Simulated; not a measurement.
# TiO: debugging inputs

The task, for TiO: alter the input in ways that users do by mistake, and trace each outcome to its cause.

Method: DFT PBEsol, scalar-relativistic, plane waves, PAW.

2 further runs of the same task are left out: 1 for a known fault of the program, 1 set aside as unsound or not needed. Runs told in other sessions of the task aren't counted.

## Step 1: Starting point

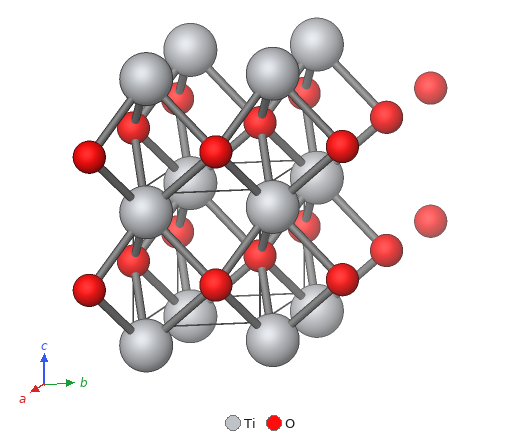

The starting structure, seen slightly off an axis (titanium light grey, oxygen red). 2×2×2 cells are drawn. Atoms on the faces are drawn again on the opposite ones.

Structure file:

```
CELL_PARAMETERS angstrom
3.03100 0.00000 0.00000
-1.51550 2.62492 0.00000
0.00000 0.00000 3.23770
ATOMIC_POSITIONS crystal
Ti 0.66667 0.33333 0.00000
O 0.00000 0.00000 0.50000
```

Source of the structure: the Crystallography Open Database. It is taken as it stands there.

## Step 2: The base run, which the others are set against

input.yaml

```yaml
crystal:
  lattice:
    - [3.0309987015, 0.0, 0.0]
    - [-1.5154993507, 2.6249218743, 0.0]
    - [0.0, 0.0, 3.2377]
  atoms:
    - { symbol: Ti, position: [0.6666666667, 0.3333333333, 0.0] }
    - { symbol: O, position: [0.0, 0.0, 0.5] }
basis:
  ecutwfc: 420
kpoints:
  mp_grid: { grid: [18, 18, 14] }
hamiltonian:
  xc: pbesol
scf:
  occupations: { method: gaussian, width: 0.1 }
output:
  forces: true
  stress: true
  eigenvalues: true
  populations: true
  write_density: true
  write_potential: true
  elf: true
  volumetric_format: npy
```

Its results, from an earlier run: -1518.0869 eV/atom at zero smearing, pressure -40.40 GPa, largest force 0.000 eV/Å, no gap on the mesh, in 6 SCF cycles and 12 s.

Besides its fault, a trial may differ from the base in small things (no populations, a cap on cycles, a coarser mesh, a wider smearing) that keep it short.

## Step 3: Trial 1: the input is changed

input.yaml

```yaml
crystal:
  lattice:
    - [5.7277597127, -1.0e-10, 0.0]
    - [-2.8638798563, 4.960385418, 0.0]
    - [0.0, 0.0, 6.1183687122]
  atoms:
    - { symbol: Ti, position: [0.6666666667, 0.3333333333, 0.0] }
    - { symbol: O, position: [0.0, 0.0, 0.5] }
basis:
  ecutwfc: 420
kpoints:
  mp_grid: { grid: [6, 6, 4] }
hamiltonian:
  xc: pbesol
scf:
  occupations: { method: gaussian, width: 0.1 }
  max_iter: 100
output:
  forces: true
  stress: true
  eigenvalues: true
```

The run is started by

```sh
dft run input.yaml --threads 1 --pin off --max-ram 2560MiB --backend cpu --events-out ev --progress --plain --runs-dir out
```

What it wrote:

```text
Warning: RAYON_NUM_THREADS=1 ignored (pool sized by the plan → 1); use --threads N
Engine: dft, x86_64-unknown-linux-gnu
Pseudopotentials: kind: paw
Pseudopotential: Ti, paw, valence charge 12, recommended cutoff 420 eV (normal), Ti.paw
Pseudopotential: O, paw, valence charge 6, recommended cutoff 420 eV (normal), O.paw
Functional definition: PBEsol
  exchange = pbesol_x
  correlation = pbesol_c
Crystal: 2 atoms, lattice volume = 173.834 Å³
Basis set: ecut = 420 eV, 3393 PW (Γ), exchange–correlation on 80×80×90 points (8 copies of the dense FFT grid, shifted against one another)
Bands: 13, of which v1, the nominal top of the filled ones, is band 9 counted from 1 (8 counted from 0)
Symmetry: 12 space group operations
Space group: P-6m2 (ITA 187), of the structure as read, at distance tolerance 5.6e-5 Å
k-points: 21 of 144 (time reversal used)
Non-local potential: Ti, projectors of the file, l = 0: 3, l = 1: 2, l = 2: 3, l = 3: 1
Non-local potential: O, projectors of the file, l = 0: 2, l = 1: 2, l = 2: 1
PAW form: soft (Blöchl's): semilocal exchange-correlation on the pseudo side does not see the compensation charge
PAW frozen core: Ti, regenerated for the run's functional, and the local potential with it (the file was generated under x = pbe(κ = 0.804, μ = 0.2195149727645171), c = pbe(β = 0.06672455060314922))
PAW frozen core: O, regenerated for the run's functional, and the local potential with it (the file was generated under x = pbe(κ = 0.804, μ = 0.2195149727645171), c = pbe(β = 0.06672455060314922))
PAW one-centre angular grid: Ti, 590 points (default); XC on 64 Gauss nodes
PAW one-centre angular grid: O, 110 points (default); XC on 64 Gauss nodes
Initial density: superposition of atomic densities (neutral atoms: chi_scale 0, normalization atom), corrected by the library's trained network
Initial wavefunctions: pseudopotential atomic-orbital guess
Functional: x = pbesol(κ = 0.804, μ = 0.12345679012345678), c = pbesol(β = 0.046)
SCF iter   1: F=—  HF=-3022.998601 eV  |F-HF|=—  |Δ(HF+E_count)|=         —  Δρ=5.72e-2  dr2=1.31e1  ethr=1.77e-3  ⟨swp⟩=5.5  Hψ=3134  notcnv=0
automatic band count: the SCF goes on with 17 bands, as 13 were too few: the levels above may hold too much charge
preconditioner: auto → LDOS  [metal: Δε(μ)=0.007 eV  Ē_g=2.006 eV  σ=0.100 eV  W_gap=0.04  n_scr=20 (ndim 8)  ℏωp=8.0 eV  f_vac=0.373  D(μ)=22.79/eV (n_scr^D=350)  β→1.0]
SCF iter   2: F=—  HF=-3027.555259 eV  |F-HF|=—  |Δ(HF+E_count)|=    4.56e0  Δρ=2.53e-1  dr2=2.28e2  ethr=1.77e-3  ⟨swp⟩=2.4  Hψ=885  notcnv=0  recentre
SCF iter   3: F=—  HF=-3022.793613 eV  |F-HF|=—  |Δ(HF+E_count)|=    4.76e0  Δρ=4.64e-2  dr2=8.24e0  ethr=1.77e-3  ⟨swp⟩=2.2  Hψ=719  notcnv=0
SCF iter   4: F=—  HF=-3022.622703 eV  |F-HF|=—  |Δ(HF+E_count)|=   1.71e-1  Δρ=1.81e-2  dr2=1.11e0  ethr=1.77e-3  ⟨swp⟩=2.0  Hψ=537  notcnv=0
SCF iter   5: F=—  HF=-3022.608413 eV  |F-HF|=—  |Δ(HF+E_count)|=   1.43e-2  Δρ=5.27e-3  dr2=6.14e-2  ethr=1.77e-3  ⟨swp⟩=1.0  Hψ=373  notcnv=0
SCF iter   6: F=—  HF=-3022.623105 eV  |F-HF|=—  |Δ(HF+E_count)|=   1.47e-2  Δρ=8.10e-3  dr2=1.48e-1  ethr=3.41e-4  ⟨swp⟩=2.4  Hψ=589  notcnv=0  recentre
SCF iter   7: F=—  HF=-3022.622997 eV  |F-HF|=—  |Δ(HF+E_count)|=   1.08e-4  Δρ=8.50e-3  dr2=1.74e-1  ethr=3.41e-4  ⟨swp⟩=1.5  Hψ=368  notcnv=0
SCF iter   8: F=—  HF=-3022.623804 eV  |F-HF|=—  |Δ(HF+E_count)|=   8.06e-4  Δρ=2.00e-3  dr2=6.05e-3  ethr=3.41e-4  ⟨swp⟩=2.0  Hψ=392  notcnv=0
SCF iter   9: F=—  HF=-3022.624423 eV  |F-HF|=—  |Δ(HF+E_count)|=   6.20e-4  Δρ=1.68e-3  dr2=7.43e-3  ethr=3.36e-5  ⟨swp⟩=1.0  Hψ=358  notcnv=0
SCF iter  10: F=—  HF=-3022.624603 eV  |F-HF|=—  |Δ(HF+E_count)|=   1.80e-4  Δρ=1.19e-3  dr2=2.68e-3  ethr=3.36e-5  ⟨swp⟩=1.0  Hψ=357  notcnv=0
SCF iter  11: F=—  HF=-3022.624586 eV  |F-HF|=—  |Δ(HF+E_count)|=   1.72e-5  Δρ=6.85e-4  dr2=7.80e-4  ethr=1.49e-5  ⟨swp⟩=1.0  Hψ=357  notcnv=0
SCF iter  12: F=—  HF=-3022.624589 eV  |F-HF|=—  |Δ(HF+E_count)|=   2.65e-6  Δρ=2.26e-4  dr2=1.07e-4  ethr=4.33e-6  ⟨swp⟩=1.0  Hψ=357  notcnv=0
SCF iter  13: F=—  HF=-3022.624589 eV  |F-HF|=—  |Δ(HF+E_count)|=   7.39e-7  Δρ=3.97e-5  dr2=4.71e-6  ethr=5.93e-7  ⟨swp⟩=1.0  Hψ=357  notcnv=0
SCF iter  14: F=—  HF=-3022.624602 eV  |F-HF|=—  |Δ(HF+E_count)|=   1.29e-5  Δρ=1.31e-5  dr2=1.88e-7  ethr=2.62e-8  ⟨swp⟩=1.1  Hψ=359  notcnv=0
SCF iter  15: F=-3022.624602 eV  HF=-3022.624603 eV  |F-HF|=2.29e-8  |Δ(HF+E_count)|=   1.37e-7  Δρ=5.23e-6  dr2=4.43e-8  ethr=5.56e-10  ⟨swp⟩=5.0  Hψ=1328  notcnv=0
SCF 1 converged in 15 iterations: F = -3022.624602 eV  dr2 = 4.43e-8
SCF converged after 15 iterations
Free energy (F): -3022.624602 eV
Harris-Foulkes:  -3022.624603 eV  (|F-HF|=2.29e-8)
Internal energy: -3022.475954 eV  (E = F + TS)
E sigma→0 (E₀):  -3022.550278 eV
Entropy (-TS):   -0.148649 eV (-74.324 meV/atom)
Fermi energy:    -2.246332 eV
--- Per-component energies (eV) ---
  E_band       = -393.168406
  E_kinetic    = 430.227186
  E_local      = -2292.420145  (includes V_loc(G=0)·N_el)
  E_nonlocal   = 66.433013
  E_hartree    = 904.616667
  E_xc         = -157.752420
  E_vxc        = -199.057458  (∫ρ·V_xc dr)
  E_paw        = -1175.668006  (= ΣΔE_a)
  E_vpaw       = -207.591662  (= ΣTr[D̂ρ^β])
  E_aug_tail   = 0.002355  (compensation charges beyond the density's cutoff)
  E_ewald      = -798.089276
  E_core_change = 0.174672  (= ΣΔE_core)
  E_smearing   = -0.148649  (= −TS)
  E_closure    = 0.000000  (closes the sum)
  Σ components = -3022.624602   (vs F -3022.624602, Δ=0.00e0)
--- Forces (eV/Å), atoms counted from 1 ---
  atom   1  Ti     0.00000000    -0.00000000     0.00000000
  atom   2  O      0.00000000     0.00000000     0.00000000
  max |Σ_I F_I| component: 3.47e-18 eV/Å
--- Stress (GPa, compression-positive) ---
       -2.585249       0.000000       0.000000
       -0.000000      -2.585249       0.000000
        0.000000       0.000000      -4.140484
  P = ⅓ Tr σ = -3.1037 GPa (-31.037 kbar)
--- Band table (eV; the first three rows and the last of 21) ---
  k-point 0: bands = ["-60.1697", "-36.5879", "-36.5517", "-36.5517", "-16.8979", "-2.8492", "-2.4773", "-2.3874", "-2.3874", "-2.2344", "-2.1626", "-2.1626", "-2.1275", "-2.1275", "1.8869", "2.5145", "2.5145"]
  k-point 1: bands = ["-60.1697", "-36.5879", "-36.5517", "-36.5517", "-16.8977", "-2.9965", "-2.3770", "-2.3770", "-2.2906", "-2.1964", "-2.1964", "-2.1095", "-2.1055", "-2.1055", "0.9853", "2.5762", "2.5762"]
  k-point 2: bands = ["-60.1697", "-36.5879", "-36.5517", "-36.5517", "-16.8976", "-3.0836", "-2.3658", "-2.3658", "-2.2434", "-2.2187", "-2.2187", "-2.0958", "-2.0958", "-1.8529", "0.3464", "2.6421", "2.6421"]
  k-point 20: bands = ["-60.1697", "-36.5879", "-36.5517", "-36.5517", "-16.8965", "-2.5824", "-2.4817", "-2.4182", "-2.2006", "-2.1818", "-2.1678", "-2.1245", "-2.0589", "-1.7438", "0.5290", "0.8908", "1.3455"]
```

It took 11 s on 1 thread of Intel Xeon Platinum 8259CL at 2.50GHz (Skylake/Cascade Lake), shared host; peak memory 0.43 GiB.

**Diagnosis.** The run finishes without an error. The fault is lattice vectors in bohr read as angstrom. Every length is 1.89 times too long, so the atoms are nearly free. It gives an energy at zero smearing 6.81 eV per atom above the sound run's and a pressure of -3.1 GPa against -40.4. Remedy: the vectors in angstrom.

## Step 4: Trial 2

input.yaml

```yaml
crystal:
  lattice:
    - [1.6039347999, 0.0, 0.0]
    - [-0.8019673999, 1.3890482827, 0.0]
    - [0.0, 0.0, 1.7133163729]
  atoms:
    - { symbol: Ti, position: [0.6666666667, 0.3333333333, 0.0] }
    - { symbol: O, position: [0.0, 0.0, 0.5] }
basis:
  ecutwfc: 420
kpoints:
  mp_grid: { grid: [18, 18, 14] }
hamiltonian:
  xc: pbesol
scf:
  occupations: { method: gaussian, width: 0.1 }
  max_iter: 73
output:
  forces: true
  stress: true
  eigenvalues: true
```

The run is started by

```sh
dft run input.yaml --threads 1 --pin off --max-ram 2560MiB --backend cpu --events-out ev --progress --plain --runs-dir out
```

What it wrote:

```text
Warning: RAYON_NUM_THREADS=1 ignored (pool sized by the plan → 1); use --threads N
Engine: dft, x86_64-unknown-linux-gnu
Pseudopotentials: kind: paw
Pseudopotential: Ti, paw, valence charge 12, recommended cutoff 420 eV (normal), Ti.paw
Pseudopotential: O, paw, valence charge 6, recommended cutoff 420 eV (normal), O.paw
Functional definition: PBEsol
  exchange = pbesol_x
  correlation = pbesol_c
Crystal: 2 atoms, lattice volume = 3.817 Å³
Basis set: ecut = 420 eV, 71 PW (Γ), exchange–correlation on 24×24×24 points (8 copies of the dense FFT grid, shifted against one another)
Bands: 13, of which v1, the nominal top of the filled ones, is band 9 counted from 1 (8 counted from 0)
Symmetry: 12 space group operations
Space group: P-6m2 (ITA 187), of the structure as read, at distance tolerance 1.6e-5 Å
k-points: 296 of 4536 (time reversal used)
Non-local potential: Ti, projectors of the file, l = 0: 3, l = 1: 2, l = 2: 3, l = 3: 1
Non-local potential: O, projectors of the file, l = 0: 2, l = 1: 2, l = 2: 1
PAW form: soft (Blöchl's): semilocal exchange-correlation on the pseudo side does not see the compensation charge
PAW frozen core: Ti, regenerated for the run's functional, and the local potential with it (the file was generated under x = pbe(κ = 0.804, μ = 0.2195149727645171), c = pbe(β = 0.06672455060314922))
PAW frozen core: O, regenerated for the run's functional, and the local potential with it (the file was generated under x = pbe(κ = 0.804, μ = 0.2195149727645171), c = pbe(β = 0.06672455060314922))
PAW one-centre angular grid: Ti, 590 points (default); XC on 64 Gauss nodes
PAW one-centre angular grid: O, 110 points (default); XC on 64 Gauss nodes
Initial density: superposition of atomic densities (neutral atoms: chi_scale 0, normalization atom), corrected by the library's trained network
Initial wavefunctions: pseudopotential atomic-orbital guess
Functional: x = pbesol(κ = 0.804, μ = 0.12345679012345678), c = pbesol(β = 0.046)
SCF iter   1: F=—  HF=-2968.114807 eV  |F-HF|=—  |Δ(HF+E_count)|=         —  Δρ=2.78e0  dr2=1.56e2  ethr=1.77e-3  ⟨swp⟩=6.1  Hψ=24981  notcnv=0
preconditioner: auto → LDOS  [metal: Δε(μ)=0.019 eV  Ē_g=46.870 eV  σ=0.100 eV  W_gap=0.11  n_scr=0 (ndim 8)  ℏωp=80.6 eV  f_vac=0.103  D(μ)=0.29/eV (n_scr^D=2)  β→1.0]
SCF iter   2: F=—  HF=-2926.381593 eV  |F-HF|=—  |Δ(HF+E_count)|=    4.17e1  Δρ=7.31e-1  dr2=6.85e0  ethr=1.77e-3  ⟨swp⟩=5.6  Hψ=17913  notcnv=0  defer=83
preconditioner: auto → none  [metal: Δε(μ)=0.022 eV  Ē_g=42.273 eV  σ=0.100 eV  W_gap=0.13  n_scr=0 (ndim 8)  ℏωp=80.4 eV  f_vac=0.004  D(μ)=0.34/eV (n_scr^D=2)  β→0.5]
SCF iter   3: F=—  HF=-2922.191979 eV  |F-HF|=—  |Δ(HF+E_count)|=    4.19e0  Δρ=2.69e-1  dr2=1.25e0  ethr=1.77e-3  ⟨swp⟩=4.7  Hψ=13224  notcnv=0  defer=63
SCF iter   4: F=—  HF=-2921.877127 eV  |F-HF|=—  |Δ(HF+E_count)|=   3.15e-1  Δρ=9.47e-2  dr2=1.36e-1  ethr=1.77e-3  ⟨swp⟩=3.4  Hψ=9630  notcnv=0  defer=72
SCF iter   5: F=—  HF=-2921.833920 eV  |F-HF|=—  |Δ(HF+E_count)|=   4.32e-2  Δρ=3.43e-2  dr2=1.90e-2  ethr=7.57e-4  ⟨swp⟩=2.7  Hψ=6663  notcnv=0  defer=68
SCF iter   6: F=—  HF=-2921.826832 eV  |F-HF|=—  |Δ(HF+E_count)|=   7.09e-3  Δρ=5.26e-3  dr2=4.50e-4  ethr=1.06e-4  ⟨swp⟩=2.7  Hψ=6585  notcnv=0  defer=68
SCF iter   7: F=—  HF=-2921.826670 eV  |F-HF|=—  |Δ(HF+E_count)|=   1.63e-4  Δρ=3.09e-4  dr2=1.11e-6  ethr=2.50e-6  ⟨swp⟩=2.3  Hψ=5709  notcnv=0  defer=67
SCF iter   8: F=—  HF=-2921.826653 eV  |F-HF|=—  |Δ(HF+E_count)|=   1.67e-5  Δρ=2.36e-5  dr2=8.25e-9  ethr=5.56e-10  ⟨swp⟩=8.9  Hψ=28186  notcnv=0
SCF iter   9: F=-2921.826653 eV  HF=-2921.826653 eV  |F-HF|=1.18e-11  |Δ(HF+E_count)|=   2.65e-9  Δρ=6.45e-7  dr2=5.22e-12  ethr=4.58e-11  ⟨swp⟩=2.8  Hψ=13755  notcnv=0
SCF 1 converged in 9 iterations: F = -2921.826653 eV  dr2 = 5.22e-12
SCF converged after 9 iterations
Free energy (F): -2921.826653 eV
Harris-Foulkes:  -2921.826653 eV  (|F-HF|=1.18e-11)
Internal energy: -2921.824465 eV  (E = F + TS)
E sigma→0 (E₀):  -2921.825559 eV
Entropy (-TS):   -0.002188 eV (-1.094 meV/atom)
Fermi energy:    83.100347 eV
--- Per-component energies (eV) ---
  E_band       = 898.422001
  E_kinetic    = 664.937342
  E_local      = 455.801270  (includes V_loc(G=0)·N_el)
  E_nonlocal   = 169.611710
  E_hartree    = 93.774683
  E_xc         = -193.540349
  E_vxc        = -247.047445  (∫ρ·V_xc dr)
  E_paw        = -1262.556574  (= ΣΔE_a)
  E_vpaw       = -332.433799  (= ΣTr[D̂ρ^β])
  E_aug_tail   = 0.003595  (compensation charges beyond the density's cutoff)
  E_ewald      = -2850.030815
  E_core_change = 0.174672  (= ΣΔE_core)
  E_smearing   = -0.002188  (= −TS)
  E_closure    = 0.000000  (closes the sum)
  Σ components = -2921.826653   (vs F -2921.826653, Δ=0.00e0)
--- Forces (eV/Å), atoms counted from 1 ---
  atom   1  Ti     0.00000000    -0.00000000     0.00000000
  atom   2  O      0.00000000    -0.00000000     0.00000000
  max |Σ_I F_I| component: 8.88e-16 eV/Å
--- Stress (GPa, compression-positive) ---
     8323.490772       0.000000       0.000000
        0.000000    8323.490772       0.000000
        0.000000       0.000000    9850.114690
  P = ⅓ Tr σ = 8832.3654 GPa (88323.654 kbar)
--- Band table (eV; the first three rows and the last of 296) ---
  k-point 0: bands = ["-0.5381", "35.1507", "50.4272", "50.4272", "52.5013", "64.6077", "64.6077", "73.6239", "83.1570", "89.4793", "89.4793", "89.8734", "89.8734"]
  k-point 1: bands = ["-0.3463", "33.5639", "50.5954", "50.5954", "54.3942", "64.7262", "64.7262", "73.6813", "82.8268", "86.7612", "86.7612", "91.6702", "91.6702"]
  k-point 2: bands = ["0.2214", "30.0640", "51.0901", "51.0901", "58.7816", "65.0512", "65.0512", "73.8313", "81.9976", "83.5117", "83.5117", "92.1967", "92.1967"]
  k-point 295: bands = ["24.5607", "25.7408", "28.3941", "33.0659", "40.8333", "43.0212", "78.8537", "83.9793", "85.4750", "93.7672", "99.1722", "103.5310", "104.2623"]
```

Wall time 6.7 s (1 thread of Intel Xeon Platinum 8259CL at 2.50GHz (Skylake/Cascade Lake), shared host); peak memory 0.36 GiB.

Cause: The run ends without an error, yet its numbers are not those of the crystal and state that were meant. The fault is lattice vectors converted from bohr twice. Every length is 0.529 of its true value, so the cell is crushed to 15 % of its volume. It gives an energy at zero smearing 57.17 eV per atom above the sound run's and a pressure of 8832.4 GPa against -40.4. Remedy: the vectors in angstrom.

## Step 5: Results

| quantity | value |
| --- | --- |
| trial 1 | lattice vectors in bohr read as angstrom: converged, wrong result |
| trial 2 | lattice vectors converted from bohr twice: converged, wrong result |

What this shows: The listed cell is far from this method's equilibrium (-40.4 GPa, forces up to 0.00 eV/Å), so its values are not those of the relaxed crystal. Of the 2 altered inputs in this session: 2 finished with a wrong result. Those that finish are the dangerous kind: their numbers look like results, and only the log's warnings or a comparison with a sound run give them away. The final runs have no spin polarisation, so a magnetic state may lie lower.
